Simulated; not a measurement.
**H5NOSi2: single points with varied inputs**

How do the results and run time of H5NOSi2 respond when the settings are drawn wide?

The runs use an electronic-structure code, Gaussian basis; the settings change from run to run.

## Step 1: The molecule

The structure was relaxed beforehand with PBE0-D4 in a triple-zeta def2 set.

9 atoms, charge 0, spin multiplicity 1.

Atoms are counted from 1 here; the program's logs count them from 0.

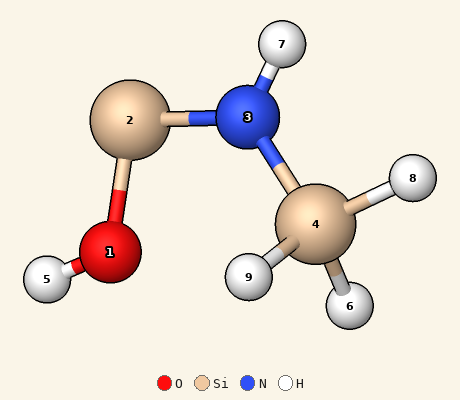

The structure; oxygen red, silicon light orange, nitrogen blue, hydrogen white; atoms are numbered from 1 in the order of the file.

## Step 2: BLYP/def2-TZVPP

Set apart from the defaults: charge +1, multiplicity 2.

The input, in.yaml:

```yaml
crystal:
  periodic: [false, false, false]
  atoms:
    - {symbol: O, position_ang: [-0.217832, 1.683286, -0.904251]}
    - {symbol: Si, position_ang: [-0.351696, 0.343378, -1.885449]}
    - {symbol: N, position_ang: [-0.080737, -0.814417, -0.648800]}
    - {symbol: Si, position_ang: [0.223640, -0.538262, 1.050481]}
    - {symbol: H, position_ang: [-0.328505, 2.531528, -1.336841]}
    - {symbol: H, position_ang: [-0.909008, 0.162356, 1.703691]}
    - {symbol: H, position_ang: [-0.099326, -1.781850, -0.939623]}
    - {symbol: H, position_ang: [0.386883, -1.877209, 1.678571]}
    - {symbol: H, position_ang: [1.465180, 0.244789, 1.265121]}
basis:
  gaussian: {orbitals: def2-TZVPP}
total_charge: 1
magnetization: {spin_polarized: true, initial_magnetization: 1}
hamiltonian: {xc: {name: BLYP}}
```

On the command line:

```
> dft run in.yaml --threads 2 --pin off --events-out ev --progress --plain --max-ram 4352MiB
```

Output:

```text
Functional definition: BLYP
  name "BLYP"
  cite "Becke, Phys. Rev. A 38, 3098 (1988) doi:10.1103/PhysRevA.38.3098"
  cite "Lee, Yang & Parr, Phys. Rev. B 37, 785 (1988) doi:10.1103/PhysRevB.37.785"
  parameter beta = 0.0042
  parameter a = 0.04918
  parameter b = 0.132
  parameter c = 0.2533
  parameter d = 0.349
  exchange = b88_x(beta = beta)
  correlation = lyp_c(a = a, b = b, c = c, d = d)
1177 factors; their error is unknown
mean field evaluation 1: about -19334.6653 eV, gradient 9.6e1 eV
mean field evaluation 2: about -19128.5776 eV, gradient 2.0e2 eV
mean field evaluation 4: about -19358.0467 eV, gradient 4.0e1 eV
mean field evaluation 8: about -19368.1253 eV, gradient 9.7e-1 eV
mean field evaluation 16: about -19368.0967 eV, gradient 9.1e-4 eV
mean field evaluation 32: about -19365.2474 eV, gradient 1.4e1 eV
mean field -19368.09670520 eV, -711.7644257487 hartree, gradient 3.8e-6 eV, S^2 0.753161; 5 other end points of the search recorded, 0 dependent functions left out
reference -19368.09705945 eV, -711.7644387672 hartree; 24, 23 occupied and 192, 193 virtual orbitals, 1177 factors
Total energy: -19368.09705945 eV, -711.7644387672 hartree
```

It took 15 s on 2 threads of Arm Neoverse V1, shared host; peak memory 0.6 GiB.

⟨S²⟩ 0.753.

## Step 3: r2SCAN/def2-mTZVPP

Set apart from the defaults: charge -1, multiplicity 2, D3(BJ) dispersion.

in.yaml, as its differences from that of step 2:

```diff
@@ -13,5 +13,6 @@
 basis:
-  gaussian: {orbitals: def2-TZVPP}
-total_charge: 1
+  gaussian: {orbitals: def2-mTZVPP}
+total_charge: -1
 magnetization: {spin_polarized: true, initial_magnetization: 1}
-hamiltonian: {xc: {name: BLYP}}
+hamiltonian: {xc: {name: r2SCAN}, dispersion: d3bj}
+output: {forces: true}
```

Launched as before.

Output:

```text
Warning: the engine holds no damping parameters fitted to this dispersion correction and functional, so the run takes those fitted to r2scan beside the three-body term, which d3bj leaves out (hamiltonian.dispersion, under Limitations)
Functional definition: r2SCAN
  name "r2SCAN"
  cite "Furness, Kaplan, Ning, Perdew & Sun, J. Phys. Chem. Lett. 11, 8208 (2020) doi:10.1021/acs.jpclett.0c02405"
  cite "Furness, Kaplan, Ning, Perdew & Sun, J. Phys. Chem. Lett. 11, 9248 (2020) doi:10.1021/acs.jpclett.0c03077"
  parent r2scan
  parameter k0 = 0.174
  parameter k1 = 0.065
  parameter a1 = 4.9479
  exchange = r2scan_x(k0 = k0, k1 = k1, a1 = a1)
  correlation = r2scan_c
1083 factors; their error is unknown
mean field evaluation 1: about -19368.6529 eV, gradient 3.5e1 eV
mean field evaluation 2: about -19354.2040 eV, gradient 6.5e1 eV
mean field evaluation 4: about -19373.0750 eV, gradient 3.0e0 eV
mean field evaluation 8: about -19373.1115 eV, gradient 2.0e-1 eV
mean field evaluation 16: about -19373.0923 eV, gradient 3.5e-4 eV
mean field evaluation 32: about -19371.8337 eV, gradient 8.6e-1 eV
mean field -19373.09231993 eV, -711.9480112037 hartree, gradient 5.8e-5 eV, S^2 0.760692; 4 other end points of the search recorded, 0 dependent functions left out
the calculation of the forces begins
reference -19373.09233507 eV, -711.9480117601 hartree; 25, 24 occupied and 102, 103 virtual orbitals, 1083 factors
Total energy: -19373.14944469 eV, -711.9501105001 hartree
Atom 0 at    -0.217832     1.683286    -0.904251 Å, force     0.253158     1.574394     1.667305 eV/Å
Atom 1 at    -0.351696     0.343378    -1.885449 Å, force    -0.628544    -0.117712    -3.411865 eV/Å
Atom 2 at    -0.080737    -0.814417    -0.648800 Å, force     0.520631    -1.296689     2.563504 eV/Å
Atom 3 at     0.223640    -0.538262     1.050481 Å, force    -0.300968    -0.153450    -1.669632 eV/Å
Atom 4 at    -0.328505     2.531528    -1.336841 Å, force    -0.013880    -0.149601    -0.103059 eV/Å
Atom 5 at    -0.909008     0.162356     1.703691 Å, force    -0.000374     0.093387     0.338263 eV/Å
Atom 6 at    -0.099326    -1.781850    -0.939623 Å, force     0.004495     0.045801     0.032976 eV/Å
Atom 7 at     0.386883    -1.877209     1.678571 Å, force     0.051544    -0.094619     0.265581 eV/Å
Atom 8 at     1.465180     0.244789     1.265121 Å, force     0.113937     0.098489     0.316927 eV/Å
Dipole moment:     0.180668    -0.102767     0.955627 e Å
```

Wall time 13 s (2 threads of Arm Neoverse V1, shared host); peak memory 0.32 GiB.

Largest force 3.471 eV/Å, ⟨S²⟩ 0.761.

## Step 4: HSE06/cc-pVDZ

This run has charge +1, multiplicity 2, atoms shaken by 0.08 Å, finite nuclei, a point charge of -1.00 e beside it, the search for lower states set to light.

The input, in.yaml:

```yaml
crystal:
  periodic: [false, false, false]
  atoms:
    - {symbol: O, position_ang: [-0.162012, 1.643849, -0.897310]}
    - {symbol: Si, position_ang: [-0.337639, 0.435559, -1.978820]}
    - {symbol: N, position_ang: [-0.066737, -0.802260, -0.678874]}
    - {symbol: Si, position_ang: [0.093228, -0.622803, 1.246683]}
    - {symbol: H, position_ang: [-0.431819, 2.613070, -1.329061]}
    - {symbol: H, position_ang: [-0.842636, 0.189399, 1.752979]}
    - {symbol: H, position_ang: [0.100177, -1.780199, -0.974838]}
    - {symbol: H, position_ang: [0.276853, -1.842283, 1.691420]}
    - {symbol: H, position_ang: [1.462781, 0.294390, 1.305755]}
basis:
  gaussian: {orbitals: cc-pVDZ, nuclear_model: gaussian, point_charges: [{charge: -1.00, position_ang: [4.196, -0.760, 0.001]}]}
total_charge: 1
magnetization: {spin_polarized: true, initial_magnetization: 1}
hamiltonian: {xc: {name: HSE06}}
scf: {lower_state_search: light}
```

The command is unchanged.

Output:

```text
Functional definition: HSE06
  name "HSE06"
  cite "Heyd, Scuseria & Ernzerhof, J. Chem. Phys. 118, 8207 (2003) doi:10.1063/1.1564060"
  cite "Krukau, Vydrov, Izmaylov & Scuseria, J. Chem. Phys. 125, 224106 (2006) doi:10.1063/1.2404663"
  cite "Heyd & Scuseria, J. Chem. Phys. 120, 7274 (2004) doi:10.1063/1.1668634"
  cite "Ernzerhof & Perdew, J. Chem. Phys. 109, 3313 (1998) doi:10.1063/1.476928"
  cite "Perdew, Burke & Ernzerhof, Phys. Rev. Lett. 77, 3865 (1996) doi:10.1103/PhysRevLett.77.3865"
  parent pbe
  parameter a = 0.25
  parameter omega = 0.11/bohr
  # The whole range is PBE's own exchange, as in plane waves. The composition of these papers is wPBEh.
  exchange = pbe_x - a*pbe_x_sr(omega) + a*exact_x_sr(omega)
  correlation = pbe_c
847 factors; integrals over basis functions are off by at most 1.5e-3 eV
92 factors; integrals over basis functions are off by at most 4.6e-7 eV
mean field evaluation 1: about -19335.1507 eV, gradient 7.0e1 eV
mean field evaluation 2: about -19226.3397 eV, gradient 1.5e2 eV
mean field evaluation 4: about -19351.6710 eV, gradient 2.2e1 eV
mean field evaluation 8: about -19356.4035 eV, gradient 2.9e0 eV
mean field evaluation 16: about -19356.6731 eV, gradient 5.3e-2 eV
mean field evaluation 32: about -19356.6731 eV, gradient 2.3e-5 eV
mean field -19356.67314195 eV, -711.3446175425 hartree, gradient 1.5e-5 eV, S^2 0.782339; 3 other end points of the search recorded, 0 dependent functions left out
reference -19356.67317795 eV, -711.3446188655 hartree; 24, 23 occupied and 65, 66 virtual orbitals, 847 factors
Total energy: -19356.67317795 eV, -711.3446188655 hartree
```

It took 6 s on 2 threads of Arm Neoverse V1, shared host.

⟨S²⟩ 0.782.

## Step 5: wB97/STO-3G

This run has charge +1, multiplicity 2, coordinates scaled by 0.92, relativity set to scalar, the search for lower states set to full.

The input, in.yaml:

```yaml
crystal:
  periodic: [false, false, false]
  atoms:
    - {symbol: O, position_ang: [-0.200406, 1.548623, -0.831911]}
    - {symbol: Si, position_ang: [-0.323560, 0.315908, -1.734613]}
    - {symbol: N, position_ang: [-0.074278, -0.749263, -0.596896]}
    - {symbol: Si, position_ang: [0.205748, -0.495201, 0.966443]}
    - {symbol: H, position_ang: [-0.302225, 2.329006, -1.229894]}
    - {symbol: H, position_ang: [-0.836287, 0.149368, 1.567396]}
    - {symbol: H, position_ang: [-0.091380, -1.639302, -0.864453]}
    - {symbol: H, position_ang: [0.355933, -1.727032, 1.544285]}
    - {symbol: H, position_ang: [1.347966, 0.225206, 1.163911]}
basis:
  gaussian: {orbitals: STO-3G}
total_charge: 1
magnetization: {spin_polarized: true, initial_magnetization: 1}
hamiltonian: {xc: {name: wB97}, pseudopotentials: {relativity: scalar}}
scf: {lower_state_search: full}
output: {forces: true}
```

The command is unchanged.

Output:

```text
Functional definition: wB97
  name "wB97"
  cite "Chai & Head-Gordon, J. Chem. Phys. 128, 084106 (2008) doi:10.1063/1.2834918"
  cite "Becke, J. Chem. Phys. 107, 8554 (1997) doi:10.1063/1.475007"
  parameter omega = 0.4/bohr
  parameter cx1 = 1.13116
  parameter cx2 = -2.74915
  parameter cx3 = 12.0900
  parameter cx4 = -5.71642
  parameter css1 = -2.55352
  parameter css2 = 11.8926
  parameter css3 = -26.9452
  parameter css4 = 17.0927
  parameter cos1 = 3.99051
  parameter cos2 = -17.0066
  parameter cos3 = 1.07292
  parameter cos4 = 8.88211
  # The coefficients of nought are those of the uniform gas.
  exchange = spin_sum(e_x_unif_sr(omega)*poly(b97_u_x, 1, cx1, cx2, cx3, cx4)) + exact_x_lr(omega)
  correlation = spin_sum(e_c_pw_same_spin*poly(b97_u_same, 1, css1, css2, css3, css4))
      + integral(e_c_pw_opposite_spin*poly(b97_u_opposite, 1, cos1, cos2, cos3, cos4))
406 factors; integrals over basis functions are off by at most 3.1e-5 eV
179 factors; integrals over basis functions are off by at most 1.5e-6 eV
mean field evaluation 1: about -19155.6798 eV, gradient 2.6e1 eV
mean field evaluation 2: about -19155.6535 eV, gradient 2.6e1 eV
mean field evaluation 4: about -19160.5577 eV, gradient 2.3e0 eV
mean field evaluation 8: about -19160.6040 eV, gradient 1.0e-1 eV
mean field evaluation 16: about -19160.6044 eV, gradient 5.7e-5 eV
mean field evaluation 32: about -19160.6044 eV, gradient 3.4e-3 eV
mean field evaluation 64: about -19160.6044 eV, gradient 1.8e-2 eV
mean field -19160.60440025 eV, -704.1392241852 hartree, gradient 5.7e-5 eV, S^2 0.753996; 3 other end points of the search recorded, 0 dependent functions left out
the calculation of the forces begins
reference -19160.60439450 eV, -704.1392239736 hartree; 24, 23 occupied and 9, 10 virtual orbitals, 406 factors
Total energy: -19160.60439450 eV, -704.1392239736 hartree
Relativity: scalar
Atom 0 at    -0.200406     1.548623    -0.831911 Å, force     1.152993    -3.074629     5.622177 eV/Å
Atom 1 at    -0.323560     0.315908    -1.734613 Å, force    -0.749255    -1.736116    -4.378488 eV/Å
Atom 2 at    -0.074278    -0.749263    -0.596896 Å, force    -0.583158     1.402318    -2.869211 eV/Å
Atom 3 at     0.205748    -0.495201     0.966443 Å, force     0.975655     0.581389     5.368079 eV/Å
Atom 4 at    -0.302225     2.329006    -1.229894 Å, force    -1.014684     9.428634    -3.644759 eV/Å
Atom 5 at    -0.836287     0.149368     1.567396 Å, force    -1.968676     1.238475     0.834429 eV/Å
Atom 6 at    -0.091380    -1.639302    -0.864453 Å, force    -0.079970    -7.087376    -1.823479 eV/Å
Atom 7 at     0.355933    -1.727032     1.544285 Å, force     0.220946    -2.131569     0.800069 eV/Å
Atom 8 at     1.347966     0.225206     1.163911 Å, force     2.046148     1.378874     0.091184 eV/Å
Dipole moment:    -0.214563     0.253153    -1.108426 e Å
```

Wall time 7.5 s (2 threads of Arm Neoverse V1, shared host).

Largest force 10.159 eV/Å, ⟨S²⟩ 0.754.

## Step 6: r2SCAN50/cc-pVDZ

This run has multiplicity 3, restricted open-shell orbitals, D4 dispersion, high accuracy.

The input, in.yaml:

```yaml
crystal:
  periodic: [false, false, false]
  atoms:
    - {symbol: O, position_ang: [-0.217832, 1.683286, -0.904251]}
    - {symbol: Si, position_ang: [-0.351696, 0.343378, -1.885449]}
    - {symbol: N, position_ang: [-0.080737, -0.814417, -0.648800]}
    - {symbol: Si, position_ang: [0.223640, -0.538262, 1.050481]}
    - {symbol: H, position_ang: [-0.328505, 2.531528, -1.336841]}
    - {symbol: H, position_ang: [-0.909008, 0.162356, 1.703691]}
    - {symbol: H, position_ang: [-0.099326, -1.781850, -0.939623]}
    - {symbol: H, position_ang: [0.386883, -1.877209, 1.678571]}
    - {symbol: H, position_ang: [1.465180, 0.244789, 1.265121]}
basis:
  gaussian: {orbitals: cc-pVDZ}
magnetization: {spin_polarized: false, initial_magnetization: 2}
hamiltonian: {xc: {name: r2SCAN50}, dispersion: d4}
accuracy: high
output: {forces: true}
```

Same command.

Output:

```text
Functional definition: r2SCAN50
  name "r2SCAN50"
  cite "Bursch, Neugebauer, Ehlert & Grimme, J. Chem. Phys. 156, 134105 (2022) doi:10.1063/5.0086040"
  cite "Furness, Kaplan, Ning, Perdew & Sun, J. Phys. Chem. Lett. 11, 8208 (2020) doi:10.1021/acs.jpclett.0c02405"
  cite "Furness, Kaplan, Ning, Perdew & Sun, J. Phys. Chem. Lett. 11, 9248 (2020) doi:10.1021/acs.jpclett.0c03077"
  parent r2scan
  parameter a = 0.5
  parameter k0 = 0.174
  parameter k1 = 0.065
  parameter a1 = 4.9479
  exchange = (1 - a)*r2scan_x(k0 = k0, k1 = k1, a1 = a1) + a*exact_x
  correlation = r2scan_c
2107 factors; integrals over basis functions are off by at most 3.8e-9 eV
mean field evaluation 1: about -19361.9331 eV, gradient 5.2e1 eV
mean field evaluation 2: about -19361.9450 eV, gradient 5.2e1 eV
mean field evaluation 4: about -19366.8063 eV, gradient 1.5e1 eV
mean field evaluation 8: about -19367.5335 eV, gradient 4.9e-1 eV
mean field evaluation 16: about -19367.5349 eV, gradient 1.2e-4 eV
mean field -19367.53493645 eV, -711.7437811278 hartree, gradient 3.9e-8 eV, S^2 2.000000; 0 other end points of the search recorded, 0 dependent functions left out
the calculation of the forces begins
reference -19367.53493790 eV, -711.7437811812 hartree; 25, 23 occupied and 64, 66 virtual orbitals, 2107 factors
Total energy: -19367.60158310 eV, -711.7462303470 hartree
Atom 0 at    -0.217832     1.683286    -0.904251 Å, force    -0.138438     1.473961    -0.463288 eV/Å
Atom 1 at    -0.351696     0.343378    -1.885449 Å, force     0.039660    -0.071938     0.200946 eV/Å
Atom 2 at    -0.080737    -0.814417    -0.648800 Å, force     0.024689    -1.564573    -0.166729 eV/Å
Atom 3 at     0.223640    -0.538262     1.050481 Å, force    -0.035031     0.250846    -0.155370 eV/Å
Atom 4 at    -0.328505     2.531528    -1.336841 Å, force     0.071189    -0.165794     0.352456 eV/Å
Atom 5 at    -0.909008     0.162356     1.703691 Å, force    -0.007810     0.006908     0.053353 eV/Å
Atom 6 at    -0.099326    -1.781850    -0.939623 Å, force     0.036120     0.090056     0.212157 eV/Å
Atom 7 at     0.386883    -1.877209     1.678571 Å, force    -0.015063    -0.028638    -0.080342 eV/Å
Atom 8 at     1.465180     0.244789     1.265121 Å, force     0.024683     0.009173     0.046818 eV/Å
Dipole moment:    -0.075420     0.026720    -0.401075 e Å
```

Wall time 19 s (2 threads of Arm Neoverse V1, shared host); peak memory 0.66 GiB.

Largest force 1.574 eV/Å, dipole 1.96 D.

[end of part 1 of 2]
